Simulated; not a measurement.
# Quasi-harmonic thermodynamics of BaTe (Fm-3m), part 3 of 4

Aim: the lattice, expansion, heat capacity and bulk modulus of BaTe as it warms.

DFT r2SCAN, scalar-relativistic, plane waves, PAW (the session's first sound run).

So far, principal linear expansion coefficients at 298 K (× 1e-6/K): step 7 (phonons on strained cells, cutoff 580 eV, functional r2SCAN) 15.9. Also isothermal bulk modulus at 298 K (GPa): step 7 28.5.

The database entry behind the starting cell differs from later determinations by our own check (about 2.5 % short), so it need not match the best structure at ambient conditions.

### 8. A new level, relaxed again

The functional, the potentials or the cutoff change, so the crystal is relaxed again at the new setting.

This step: DFT RPBE, scalar-relativistic, plane waves, PAW.

input.yaml reads:

```yaml
crystal:
  lattice:
    - [0.0, 3.5312210603, 3.5312210603]
    - [3.5312210603, 0.0, 3.5312210603]
    - [3.5312210603, 3.5312210603, 0.0]
  atoms:
    - { symbol: Ba, position: [0.0, 0.0, 0.0] }
    - { symbol: Te, position: [0.5, 0.5, 0.5] }
kpoints:
  mp_grid: { grid: [8, 8, 8] }
hamiltonian:
  xc: rpbe
scf:
  occupations: { method: fixed }
output:
  forces: true
  stress: true
  eigenvalues: true
relax:
  adjacent_minimum: "off"
  f_tol: 0.001
  max_steps: 60
  cell: { stress_tol: 0.01 }
```

Total energies of two functionals don't compare. The cutoff isn't typed and follows the default for these files.

Launch:

```
$ dft run input.yaml --threads 4 --pin off --max-ram 8192MiB --backend cpu --events-out ev --progress --plain --runs-dir out
```

Numbers of over 12 decimals in the logs are rounded to 6 here.

The program printed:

```text
[...]
Crystal: 2 atoms, lattice volume = 88.065 Å³
Basis set: ecut = 420 eV, 1759 PW (Γ), exchange–correlation on 72×72×72 points (8 copies of the dense FFT grid, shifted against one another)
Bands: 17, of which v1, the nominal top of the filled ones, is band 13 counted from 1 (12 counted from 0)
Symmetry: 48 space group operations
[...]
k-points: 29 of 512
[...]
SCF iter   1: F=—  HF=-12951.674414 eV  |F-HF|=—  |Δ(HF+E_count)|=         —  Δρ=1.18e-3  dr2=7.23e-4  ethr=1.77e-3  ⟨swp⟩=6.0  Hψ=2431  notcnv=0  defer=39
[...]
SCF iter   6: F=-12951.674926 eV  HF=-12951.674926 eV  |F-HF|=2.62e-9  |Δ(HF+E_count)|=   1.99e-7  Δρ=1.34e-6  dr2=1.39e-9  ethr=1.87e-10  ⟨swp⟩=6.9  Hψ=3591  notcnv=0
SCF 1 converged in 6 iterations: F = -12951.674926 eV  dr2 = 1.39e-9
[...]
relax step   1: F+E_penalty+E_count = -12951.67492648 eV  Δ(F+E_penalty+E_count) = +0.000e0 eV  max|allowed force component| = 2.123e-29 eV/Å  Δτ_max = 0.0000 Å  P = +1.239 GPa  Ω = 88.065 Å³  (6 SCF iters, dr2 threshold 1.00e-7 eV, accepted)
Crystal: 2 atoms, lattice volume = 91.679 Å³
Basis set: ecut = 420 eV, 1807 PW (Γ), exchange–correlation on 72×72×72 points (8 copies of the dense FFT grid, shifted against one another)
[...]
SCF iter   5: F=-12951.689558 eV  HF=-12951.689558 eV  |F-HF|=1.97e-7  |Δ(HF+E_count)|=   2.34e-6  Δρ=8.27e-6  dr2=6.12e-8  ethr=7.69e-10  ⟨swp⟩=9.8  Hψ=3745  notcnv=0
SCF 2 converged in 5 iterations: F = -12951.689558 eV  dr2 = 6.12e-8
relax step   2: F+E_penalty+E_count = -12951.68955831 eV  Δ(F+E_penalty+E_count) = -1.463e-2 eV  max|allowed force component| = 7.675e-30 eV/Å  Δτ_max = 0.0000 Å  P = +0.113 GPa  Ω = 91.679 Å³  energy of the carried Pulay correction = -1.777e-4 eV  (5 SCF iters, dr2 threshold 2.00e-7 eV, accepted)
Crystal: 2 atoms, lattice volume = 92.059 Å³
[...]
SCF iter   4: F=-12951.689684 eV  HF=-12951.689684 eV  |F-HF|=2.17e-8  |Δ(HF+E_count)|=   1.54e-6  Δρ=3.77e-6  dr2=2.39e-8  ethr=1.24e-10  ⟨swp⟩=7.4  Hψ=3644  notcnv=0
SCF 3 converged in 4 iterations: F = -12951.689684 eV  dr2 = 2.39e-8
relax step   3: F+E_penalty+E_count = -12951.68968446 eV  Δ(F+E_penalty+E_count) = -1.261e-4 eV  max|allowed force component| = 6.048e-29 eV/Å  Δτ_max = 0.0000 Å  P = +0.008 GPa  Ω = 92.059 Å³  energy of the carried Pulay correction = -1.959e-4 eV  (4 SCF iters, dr2 threshold 3.21e-8 eV, accepted)
[...]
SCF iter   8: F=-12951.689879 eV  HF=-12951.689879 eV  |F-HF|=1.82e-12  |Δ(HF+E_count)|=    0.00e0  Δρ=6.33e-9  dr2=1.03e-13  ethr=1.00e-12  ⟨swp⟩=10.3  Hψ=3630  notcnv=0
SCF 4 converged in 8 iterations: F = -12951.689879 eV  dr2 = 1.03e-13
relax step   4: F+E_penalty+E_count = -12951.68987850 eV  Δ(F+E_penalty+E_count) = -1.940e-4 eV  max|allowed force component| = 5.654e-29 eV/Å  Δτ_max = 0.0000 Å  P = +0.008 GPa  Ω = 92.059 Å³  stress off target by 7.78e-3 GPa  SCF on the basis re-selected at this cell (its energy is not comparable with the rows above)  (8 SCF iters)
[...]
SCF converged after 8 iterations
Free energy (F): -12951.689879 eV
[...]
Internal energy: -12951.689879 eV  (E = F + TS)
E sigma→0 (E₀):  -12951.689879 eV
Fermi energy:    5.793450 eV
[...]
--- Stress (GPa, compression-positive) ---
        0.007777      -0.000000      -0.000000
       -0.000000       0.007777      -0.000000
       -0.000000      -0.000000       0.007777
  P = ⅓ Tr σ = 0.0078 GPa (0.078 kbar)
--- Band table (eV; the first three rows and the last of 29) ---
  k-point 0: bands = [... 9 lower, -3.5061, 5.7934, 5.7934, 5.7934, 8.6935, 8.9177, 8.9177, 8.9177]
  k-point 1: bands = [... 9 lower, -3.4244, 5.3586, 5.6094, 5.6094, 8.8907, 9.0886, 9.0886, 9.3284]
  k-point 2: bands = [... 9 lower, -3.2314, 4.6181, 5.2530, 5.2530, 9.0480, 9.5484, 9.5484, 10.4780]
  k-point 28: bands = [... 9 lower, -3.1859, 4.7041, 4.9657, 4.9657, 9.3948, 9.3948, 10.5420, 10.7530]
--- Relaxed structure (3 steps of the walk, 3 accepted, 1 SCFs on fresh bases) ---
[...]
cell:  # Å, volume = 92.0592 Å³
    - [0, 3.583816, 3.583816]
    - [3.583816, 0, 3.583816]
    - [3.583816, 3.583816, 0]
  atoms:
    - { symbol: Ba, position: [0, 0, 0] }
    - { symbol: Te, position: [0.500000, 0.500000, 0.500000] }
```

Elapsed: 3.4 s, on 4 threads of Arm Neoverse V2, shared host; peak memory 0.43 GiB.

The steps of the relaxation:

```
step  energy less that of the first step (eV)  largest force component (eV/Å)  pressure (GPa)  volume (Å³)
   1                                   0.0000                          0.0000            1.24        88.07
   2                                  -0.0146                          0.0000            0.11        91.68
   3                                  -0.0148                          0.0000            0.01        92.06
  4*                                  -0.0150                          0.0000            0.01        92.06
```

Relaxation steps marked * repeat the geometry before them on a plane-wave basis chosen anew for their cell, so energy and pressure can jump there.

Forces are held to the 48 operations that the run works with; a distortion that breaks them can't arise in this run.

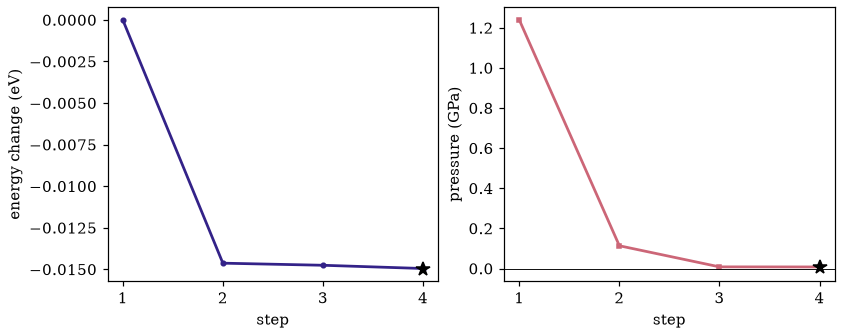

Energy and pressure along the relaxation. Stars mark steps on a basis chosen anew.

```
conventional cell, symmetrised  before  after  change
                         a (Å)   7.062  7.168  +1.5 %
                         b (Å)   7.062  7.168  +1.5 %
                         c (Å)   7.062  7.168  +1.5 %
              volume (Å³/atom)   44.03  46.03  +4.5 %
```

The relaxed structure:

```cif
data_structure
_symmetry_space_group_name_H-M 'P 1'
_symmetry_Int_Tables_number 1
_cell_length_a 5.0683
_cell_length_b 5.0683
_cell_length_c 5.0683
_cell_angle_alpha 60.000
_cell_angle_beta 60.000
_cell_angle_gamma 60.000
_cell_volume 92.06
loop_
_atom_site_label
_atom_site_type_symbol
_atom_site_fract_x
_atom_site_fract_y
_atom_site_fract_z
_atom_site_occupancy
Ba1 Ba 0.00000 0.00000 0.00000 1
Te2 Te 0.50000 0.50000 0.50000 1
```

Numbers from this step:

* pressure: 0.007777 GPa
* gap on the k-mesh: 1.853 eV
* volume per atom: 46.03 Å³

The residual pressure is 0.0078 GPa, small enough for phonons.

### 9. The quasi-harmonic study, cutoff 487.2 eV

Thermal expansion follows from how the free energy of the vibrations (and of the electrons in a metal) changes with strain, so the program makes strained cells, their phonons and a fit in one run.

input.yaml, the sections that differ from step 8:

```yaml
crystal:
  lattice:
    - [0.0, 3.5838162994, 3.5838162994]
    - [3.5838162994, 0.0, 3.5838162994]
    - [3.5838162994, 3.5838162994, 0.0]
  atoms:
    - { symbol: Ba, position: [0.0, 0.0, 0.0] }
    - { symbol: Te, position: [0.5, 0.5, 0.5] }
output:
  eigenvalues: true
phonons:
  method: dfpt
  qmesh: [2, 2, 2]
  temperatures: { t_max: 800.0, t_step: 50 }
  thermal_expansion: {}
# kpoints, hamiltonian, scf: as in step 8
# relax: removed
```

The program printed:

```text
[...]
Crystal: 2 atoms, lattice volume = 92.059 Å³
Basis set: ecut = 487.2 eV, 2229 PW (Γ), exchange–correlation on 80×80×80 points (8 copies of the dense FFT grid, shifted against one another)
Bands: 17, of which v1, the nominal top of the filled ones, is band 13 counted from 1 (12 counted from 0)
Symmetry: 48 space group operations
[...]
k-points: 29 of 512
[...]
SCF iter   1: F=—  HF=-12951.690024 eV  |F-HF|=—  |Δ(HF+E_count)|=         —  Δρ=1.17e-3  dr2=1.08e-3  ethr=1.77e-3  ⟨swp⟩=5.8  Hψ=2432  notcnv=0  defer=36
[...]
SCF iter   9: F=-12951.690541 eV  HF=-12951.690541 eV  |F-HF|=1.82e-12  |Δ(HF+E_count)|=  1.64e-11  Δρ=2.89e-8  dr2=1.87e-12  ethr=1.00e-12  ⟨swp⟩=9.4  Hψ=3686  notcnv=0
SCF 1 converged in 9 iterations: F = -12951.690541 eV  dr2 = 1.87e-12
[...]
relax step   1: F+E_penalty+E_count = -12951.69054120 eV  Δ(F+E_penalty+E_count) = +0.000e0 eV  max|allowed force component| = 7.100e-30 eV/Å  Δτ_max = 0.0000 Å  (9 SCF iters, accepted)
SCF converged after 9 iterations
Free energy (F): -12951.690541 eV
[...]
Internal energy: -12951.690541 eV  (E = F + TS)
E sigma→0 (E₀):  -12951.690541 eV
Fermi energy:    5.793410 eV
[...]
--- Stress (GPa, compression-positive) ---
        0.007502      -0.000000      -0.000000
        0.000000       0.007502      -0.000000
        0.000000      -0.000000       0.007502
  P = ⅓ Tr σ = 0.0075 GPa (0.075 kbar)
--- Band table (eV; the first three rows and the last of 29) ---
  k-point 0: bands = [... 9 lower, -3.5062, 5.7934, 5.7934, 5.7934, 8.6932, 8.9176, 8.9176, 8.9176]
  k-point 1: bands = [... 9 lower, -3.4245, 5.3586, 5.6094, 5.6094, 8.8905, 9.0884, 9.0884, 9.3282]
  k-point 2: bands = [... 9 lower, -3.2315, 4.6180, 5.2530, 5.2530, 9.0478, 9.5483, 9.5483, 10.4778]
  k-point 28: bands = [... 9 lower, -3.1860, 4.7041, 4.9657, 4.9657, 9.3947, 9.3947, 10.5419, 10.7529]
── thermal expansion: 3 new cells, 3 in all ──
thermal expansion: relaxation of cell 2
thermal expansion: relaxation of cell 3
── thermal expansion: 2 new cells, 5 in all ──
thermal expansion: relaxation of cell 4
thermal expansion: lower-state search of cell 4
thermal expansion: phonons of cell 4
thermal expansion: relaxation of cell 5
thermal expansion: phonons of cell 5
── thermal expansion: 6 new cells, 11 in all ──
thermal expansion: relaxation of cell 6
thermal expansion: relaxation of cell 7
thermal expansion: relaxation of cell 8
thermal expansion: relaxation of cell 9
thermal expansion: relaxation of cell 10
thermal expansion: relaxation of cell 11
thermal expansion: phonons of cell 6
thermal expansion: phonons of cell 7
thermal expansion: phonons of cell 8
--- Relaxed structure (1 steps of the walk, 1 accepted, 0 SCFs on fresh bases) ---
  F+E_penalty+E_count = -12951.69054120 eV   max|allowed force component| = 7.100e-30 eV/Å
  atoms:
    - { symbol: Ba, position: [0.0, 0.0, 0.0] }
    - { symbol: Te, position: [0.5, 0.5, 0.5] }
--- Thermal expansion: 11 cells in 3 rounds, 0 GPa ---
  no lower state was reached at cell 4
  without vibrations: a 5.06879, b 5.06879, c 5.06879 Å, V 92.0867 Å³, B 25.18 GPa
  at 0 K: a 5.07405, b 5.07405, c 5.07405 Å, V 92.3738 Å³, B 24.93 GPa
  zero-point expansion: a +0.104, b +0.104, c +0.104, V +0.312 %
[...]
0.00    5.07405    5.07405    5.07405    92.3738 |    0.00    0.00    0.00    0.00 |   50.33 |     0.000     0.000 |    24.93    24.93
   100.00    5.07959    5.07959    5.07959    92.6767 |   17.89   17.89   17.89   53.66 |   59.43 |    45.962    45.570 |    24.37    24.58
   200.00    5.08934    5.08934    5.08934    93.2116 |   20.07   20.07   20.07   60.21 |   61.86 |    49.727    48.769 |    23.55    24.02
   298.15    5.09968    5.09968    5.09968    93.7810 |   21.27   21.27   21.27   63.80 |       - |    50.942    49.386 |    22.70    23.42
   350.00    5.10539    5.10539    5.10539    94.0962 |   21.88   21.88   21.88   65.63 |   64.82 |    51.425    49.525 |    22.24    23.09
   450.00    5.11688    5.11688    5.11688    94.7331 |   23.12   23.12   23.12   69.36 |   66.86 |    52.301    49.670 |    21.30    22.43
   550.00    5.12908    5.12908    5.12908    95.4123 |   24.54   24.54   24.54   73.61 |   69.07 |    53.221    49.743 |    20.31    21.73
   650.00    5.14210    5.14210    5.14210    96.1405 |   26.20   26.20   26.20   78.59 |   71.51 |    54.262    49.785 |    19.26    20.99
   750.00    5.15608    5.15608    5.15608    96.9271 |   28.19   28.19   28.19   84.56 |   74.24 |    55.491    49.811 |    18.14    20.21
   800.00    5.16350    5.16350    5.16350    97.3461 |   29.34   29.34   29.34   88.02 |   75.75 |    56.201    49.820 |    17.56    19.81
[...]
vibrations' free energy: its fit leaves 0.0006 meV an atom at the most
  the electrons' free energy at temperature is not in it: every band gap is over 0.83 eV
  free energies summed between the sampled wave vectors
[...]
band gaps on the cells' k-points are 1.801 to 1.988 eV
```

Elapsed: 5.5 min, on 4 threads; peak memory 1.2 GiB.

Numbers from this step:

- pressure: 0.007502 GPa
- volume expansion coefficient at 298 K: 63.80 1e-6/K
- C_P at 298 K: 25.47 J/mol-atom/K
- entropy at 298 K: 53.48 J/mol-atom/K
- isothermal bulk modulus at 298 K: 22.70 GPa
- Grüneisen parameter at 298 K: 1.656
- volume at 298 K: 46.89 Å³/atom
- principal linear expansion coefficients at 298 K: 21.27, 21.27, 21.27 1e-6/K

Strained cells of the study; zero-point energy where phonons were solved; the pressures are stresses at a fixed cutoff and can carry an offset from the finite basis. Expansion cells, by row:

```
cell  |a| (Å)  |b| (Å)  |c| (Å)  V (Å³/atom)  E - E_lowest (meV/atom)  pressure, compression positive (GPa)  gap (eV)  zero-point energy (meV/atom)
   1    5.068    5.068    5.068        46.03                        0                                 0.006     1.853                             -
   2    5.109    5.109    5.109        47.14                    1.978                                -0.567     1.892                             -
   3    5.028    5.028    5.028        44.94                    2.159                                  0.64     1.811                             -
   4    5.069    5.069    5.069        46.05                        0                                -0.008     1.854                         13.27
   5    5.095    5.095    5.095        46.75                    0.824                                -0.372     1.879                         12.93
   6    5.127    5.127    5.127        47.66                     4.19                                -0.808     1.909                          12.5
   7    5.157    5.157    5.157        48.48                    9.264                                -1.164     1.934                         12.12
   8    5.186    5.186    5.186        49.32                    16.22                                -1.494     1.958                         11.73
   9    5.019    5.019    5.019         44.7                    3.266                                 0.796     1.801                             -
  10    5.044    5.044    5.044        45.37                    0.794                                 0.381     1.828                             -
  11    5.228    5.228    5.228        50.51                    28.92                                -1.911     1.988                             -
```

(Continued in part 4 of 4.)

[Logs are printed without paths, hosts, clocks, repeated set-up lines and the standing remarks that a program may print on its own settings, such as how far it seeks lower states.]

[Hosts, paths, dates, database ids (printed as entryN), source tags and the programs' standing remarks are cut or masked in the printed files.]

[A step with changed settings may run another functional than the one named; its input shows which.]
